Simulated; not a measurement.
# Atoms in RbSn₂Br₅

RbSn₂Br₅ (space group I4/mcm, No. 140), with a = 8.090 Å and c = 14.154 Å. This is the relaxed structure, by LDA.

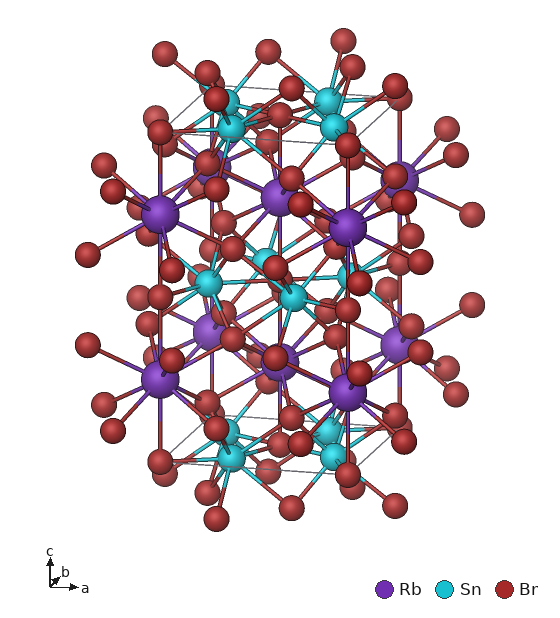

Atoms beyond the cell are drawn where they complete the neighbours of those inside.

Around each Rb lie ten Br, 3.45–3.54 Å away. Around each Sn lie eight Br, four at 2.80–3.02 Å and four at 3.25 Å. Taken together, the bonds run through the whole crystal in three dimensions.

With 4 formula units in a cell of 926.3 Å³ the density is 5.18 g/cm³. Whether RbSn₂Br₅ takes this structure at room conditions isn't tested here.

Run time: 7 min on 1 thread of Intel Xeon Platinum 8375C at 2.90GHz (Ice Lake), shared host (cell relaxation, LDA, RbSn2Br5, 16 atoms, k-mesh 5×5×5, cutoff 420 eV).
